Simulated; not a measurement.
Geometry relaxation, with input and output: CH₈Si₂

System: CH₈Si₂.
Method: RKS PBE0-D4/def2-TZVP.

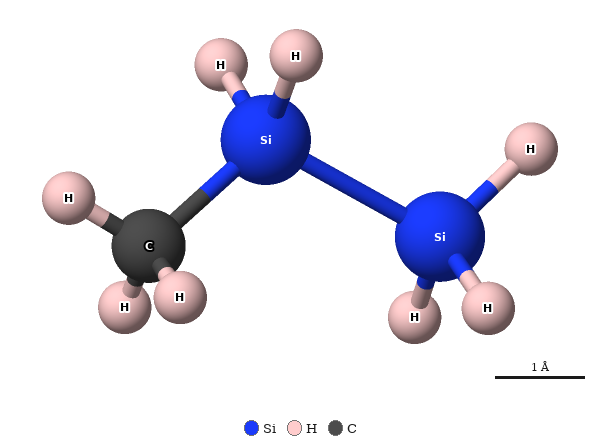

Fig. 1: The starting structure (ball-and-stick view, seen at a tilt). Bond lengths as drawn: C–H 1.09 Å, C–Si 1.87 Å, H–Si 1.49 to 1.50 Å and Si–Si 2.34 Å.

Input file:
```yaml
crystal:
  periodic: [false, false, false]
  atoms:
    - {symbol: Si, position_ang: [-0.565783, -0.338765, -0.670444]}
    - {symbol: H, position_ang: [0.601443, -0.636268, -1.564243]}
    - {symbol: H, position_ang: [-1.755232, -0.934043, -1.340865]}
    - {symbol: Si, position_ang: [-0.202021, -1.404745, 1.381247]}
    - {symbol: C, position_ang: [-0.756711, 1.515824, -0.488530]}
    - {symbol: H, position_ang: [1.014611, -0.857808, 2.039449]}
    - {symbol: H, position_ang: [-1.367806, -1.183110, 2.280542]}
    - {symbol: H, position_ang: [-0.026098, -2.869118, 1.185572]}
    - {symbol: H, position_ang: [0.139080, 1.953449, -0.042817]}
    - {symbol: H, position_ang: [-1.608177, 1.752448, 0.153298]}
    - {symbol: H, position_ang: [-0.921228, 1.986045, -1.460499]}
basis:
  gaussian: {orbitals: def2-TZVP}
hamiltonian: {xc: pbe0, dispersion: d4}
relax: {f_tol: 0.005, max_steps: 200}
```

Machine: 8 threads of Intel Xeon, 31 GiB of memory available, shared host.

Command:
```bash
dft run in.yaml --threads 8 --pin off --events-out ev --progress --plain --max-ram 19148MiB
```

Output:
```
Functional definition: PBE0
  name "PBE0"
  cite "Adamo & Barone, J. Chem. Phys. 110, 6158 (1999) doi:10.1063/1.478522"
  cite "Perdew, Burke & Ernzerhof, Phys. Rev. Lett. 77, 3865 (1996) doi:10.1103/PhysRevLett.77.3865"
  parent pbe
  parameter a = 0.25
  parameter kappa = 0.804
  parameter beta = 0.06672455060314922
  exchange = (1 - a)*pbe_x(kappa = kappa, mu = beta*pi^2/3) + a*exact_x
  correlation = pbe_c(beta = beta)
1068 factors; their error is unknown
mean field evaluation 1: about -16910.4111 eV, gradient 4.7e1 eV
mean field evaluation 2: about -16908.4639 eV, gradient 5.1e1 eV
mean field evaluation 4: about -16915.3766 eV, gradient 1.2e0 eV
mean field evaluation 8: about -16915.4439 eV, gradient 2.3e-1 eV
mean field evaluation 16: about -16915.4440 eV, gradient 1.9e-5 eV
mean field -16915.44399569 eV, -621.6311011417 hartree, gradient 1.9e-5 eV, S^2 0.000000; 0 other end points of the search recorded, 0 dependent functions left out
the calculation of the forces begins
reference -16915.44403101 eV, -621.6311024398 hartree; 21, 21 occupied and 132, 132 virtual orbitals, 1068 factors
relax step   1: F+E_penalty+E_count = -16915.61744238 eV  Δ(F+E_penalty+E_count) = +0.000e0 eV  max|allowed force component| = 2.485e-1 eV/Å  Δτ_max = 0.0000 Å  (25 SCF iters, accepted)
these checks for a lower state are left out or cut short: starts, cluster_reference, orbital_swaps, neighbouring_geometries, increment
1068 factors; their error is unknown
mean field -16915.44658269 eV, -621.6311962122 hartree, gradient 2.4e-5 eV, S^2 0.000000; 0 other end points of the search recorded, 0 dependent functions left out
the calculation of the forces begins
reference -16915.44661800 eV, -621.6311975099 hartree; 21, 21 occupied and 132, 132 virtual orbitals, 1068 factors
relax step   2: F+E_penalty+E_count = -16915.62022448 eV  Δ(F+E_penalty+E_count) = -2.782e-3 eV  max|allowed force component| = 5.089e-2 eV/Å  Δτ_max = 0.0267 Å  (28 SCF iters, accepted)
these checks for a lower state are left out or cut short: starts, cluster_reference, orbital_swaps, neighbouring_geometries, increment
1068 factors; their error is unknown
mean field -16915.44770297 eV, -621.6312373819 hartree, gradient 2.4e-5 eV, S^2 0.000000; 0 other end points of the search recorded, 0 dependent functions left out
the calculation of the forces begins
reference -16915.44773829 eV, -621.6312386798 hartree; 21, 21 occupied and 132, 132 virtual orbitals, 1068 factors
relax step   3: F+E_penalty+E_count = -16915.62133165 eV  Δ(F+E_penalty+E_count) = -1.107e-3 eV  max|allowed force component| = 1.306e-2 eV/Å  Δτ_max = 0.0184 Å  (28 SCF iters, accepted)
these checks for a lower state are left out or cut short: starts, cluster_reference, orbital_swaps, neighbouring_geometries, increment
1068 factors; their error is unknown
mean field evaluation 32: about -16915.4476 eV, gradient 1.6e-1 eV
mean field -16915.44771155 eV, -621.6312376972 hartree, gradient 1.2e-5 eV, S^2 0.000000; 0 other end points of the search recorded, 0 dependent functions left out
the calculation of the forces begins
reference -16915.44774687 eV, -621.6312389951 hartree; 21, 21 occupied and 132, 132 virtual orbitals, 1068 factors
relax step   4: F+E_penalty+E_count = -16915.62135489 eV  Δ(F+E_penalty+E_count) = -2.323e-5 eV  max|allowed force component| = 1.534e-3 eV/Å  Δτ_max = 0.0047 Å  (22 SCF iters, accepted)
```

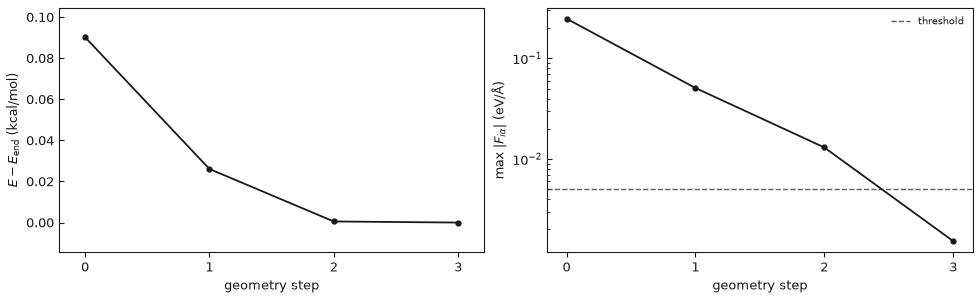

Fig. 2: Progress of the relaxation, step by step (the first geometry is step 0 here and step 1 in the log).

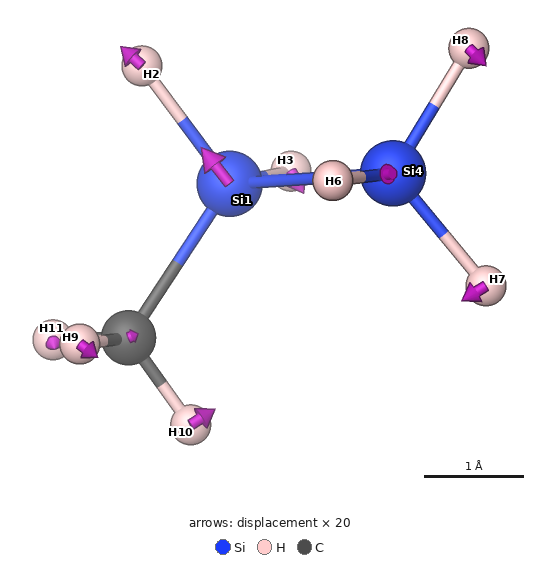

Fig. 3: The starting structure with the displacements as pink arrows, magnified 20 times (ball-and-stick view, seen at a tilt). The two geometries are laid on each other by the best rigid fit. After 3 geometry steps the energy has fallen by 0.09 kcal/mol. The largest force component goes from 0.25 to 0.0015 eV/Å. The atom that moves furthest after the best rigid fit is Si1 (0.024 Å). By element the largest moves are Si 0.024 Å, H 0.016 Å, C 0.006 Å. Distances before and after: Si1–H2 1.500 → 1.491 Å. (Atoms are counted from 1 in the order of the input.)

```
1068 factors; their error is unknown
mean field -16915.44771155 eV, -621.6312376972 hartree, gradient 1.9e-5 eV, S^2 0.000000; 1 other end points of the search recorded, 0 dependent functions left out
the calculation of the forces begins
reference -16915.44774687 eV, -621.6312389951 hartree; 21, 21 occupied and 132, 132 virtual orbitals, 1068 factors
Total energy: -16915.62139021 eV, -621.6376202701 hartree
Atom 0 at    -0.550165    -0.343290    -0.688316 Å, force     0.000060    -0.000277    -0.001534 eV/Å
Atom 1 at     0.610492    -0.636631    -1.576679 Å, force    -0.000077     0.000068     0.000386 eV/Å
Atom 2 at    -1.761695    -0.929455    -1.329392 Å, force     0.000177     0.000144     0.000417 eV/Å
Atom 3 at    -0.205113    -1.400031     1.371516 Å, force     0.000317    -0.001120     0.000410 eV/Å
Atom 4 at    -0.757502     1.510806    -0.485702 Å, force     0.000720     0.001354     0.001465 eV/Å
Atom 5 at     1.013252    -0.860555     2.037414 Å, force     0.000106     0.000001    -0.000513 eV/Å
Atom 6 at    -1.364355    -1.168752     2.277888 Å, force     0.000100     0.000619    -0.000438 eV/Å
Atom 7 at    -0.032448    -2.868000     1.197486 Å, force    -0.000230     0.000028     0.000353 eV/Å
Atom 8 at     0.132541     1.952705    -0.032493 Å, force    -0.000047    -0.000002    -0.000448 eV/Å
Atom 9 at    -1.612524     1.737569     0.154841 Å, force    -0.001269     0.000146    -0.000643 eV/Å
Atom 10 at    -0.920404     1.989543    -1.453853 Å, force     0.000144    -0.000962     0.000545 eV/Å
Dipole moment:    -0.026969     0.190044    -0.033903 e Å
```

Trajectory as extended XYZ (Å, eV, eV/Å), 4 frames, from step=1 to step=4:
```
11
Properties=species:S:1:pos:R:3:forces:R:3 step=1 energy=-16915.61744
Si   -0.5658   -0.3388   -0.6704    0.2485  -0.1023  -0.2149
H     0.6014   -0.6363   -1.5642   -0.0839   0.0288   0.1021
H    -1.7552   -0.9340   -1.3409   -0.0639   0.0133   0.0523
Si   -0.2020   -1.4047    1.3812   -0.0870   0.0251  -0.0725
C    -0.7567    1.5158   -0.4885   -0.0638   0.0214   0.0418
H     1.0146   -0.8578    2.0394    0.0177  -0.0003   0.0261
H    -1.3678   -1.1831    2.2805    0.0159  -0.0119   0.0413
H    -0.0261   -2.8691    1.1856    0.0103  -0.0022   0.0174
H     0.1391    1.9534   -0.0428   -0.0048   0.0031   0.0018
H    -1.6082    1.7524    0.1533    0.0046   0.0323   0.0033
H    -0.9212    1.9860   -1.4605    0.0063  -0.0073   0.0013
11
Properties=species:S:1:pos:R:3:forces:R:3 step=2 energy=-16915.62022
Si   -0.5474   -0.3411   -0.6896   -0.0189  -0.0343   0.0152
H     0.6193   -0.6356   -1.5754   -0.0509   0.0072   0.0392
H    -1.7601   -0.9319   -1.3250    0.0131   0.0090  -0.0225
Si   -0.2142   -1.3975    1.3725    0.0383  -0.0190  -0.0020
C    -0.7568    1.5114   -0.4871    0.0017   0.0204  -0.0130
H     1.0039   -0.8561    2.0352    0.0193   0.0022   0.0149
H    -1.3652   -1.1842    2.2937   -0.0139   0.0181  -0.0315
H    -0.0325   -2.8626    1.1873    0.0019  -0.0124   0.0054
H     0.1387    1.9526   -0.0445    0.0014   0.0109   0.0012
H    -1.6052    1.7424    0.1610    0.0051  -0.0151  -0.0057
H    -0.9286    1.9864   -1.4554    0.0028   0.0131  -0.0009
11
Properties=species:S:1:pos:R:3:forces:R:3 step=3 energy=-16915.62133
Si   -0.5507   -0.3428   -0.6874   -0.0007  -0.0052  -0.0069
H     0.6108   -0.6374   -1.5748   -0.0052   0.0009   0.0022
H    -1.7625   -0.9292   -1.3282    0.0037   0.0013   0.0005
Si   -0.2059   -1.4002    1.3720    0.0005   0.0007  -0.0012
C    -0.7572    1.5113   -0.4866    0.0131   0.0069  -0.0002
H     1.0110   -0.8590    2.0389    0.0029  -0.0005   0.0009
H    -1.3655   -1.1732    2.2789   -0.0019   0.0011  -0.0010
H    -0.0301   -2.8672    1.1946    0.0006  -0.0025   0.0022
H     0.1345    1.9530   -0.0359   -0.0058  -0.0012  -0.0033
H    -1.6101    1.7392    0.1559   -0.0079   0.0021   0.0030
H    -0.9221    1.9895   -1.4548    0.0007  -0.0035   0.0038
11
Properties=species:S:1:pos:R:3:forces:R:3 step=4 energy=-16915.62135
Si   -0.5502   -0.3433   -0.6883    0.0001  -0.0003  -0.0015
H     0.6105   -0.6366   -1.5767   -0.0001   0.0001   0.0004
H    -1.7617   -0.9295   -1.3294    0.0002   0.0001   0.0004
Si   -0.2051   -1.4000    1.3715    0.0003  -0.0011   0.0004
C    -0.7575    1.5108   -0.4857    0.0007   0.0014   0.0015
H     1.0133   -0.8606    2.0374    0.0001   0.0000  -0.0005
H    -1.3644   -1.1688    2.2779    0.0001   0.0006  -0.0004
H    -0.0324   -2.8680    1.1975   -0.0002   0.0000   0.0004
H     0.1325    1.9527   -0.0325    0.0000   0.0000  -0.0004
H    -1.6125    1.7376    0.1548   -0.0013   0.0001  -0.0006
H    -0.9204    1.9895   -1.4539    0.0001  -0.0010   0.0005
```

Summary:

| quantity | value |
| --- | --- |
| outcome | converged |
| total energy | −16915.6214 eV |
| mean-field energy | −16915.4477 eV |
| dispersion energy | −0.1736 eV |
| SCF solution under orbital rotations | stable |
| largest force (length of the vector) at the end | 0.002 eV/Å |
| dipole moment | 0.94 D |
| wall time | 5.5 s (CPU time 34 s) |
| peak memory | 0.63 GiB |
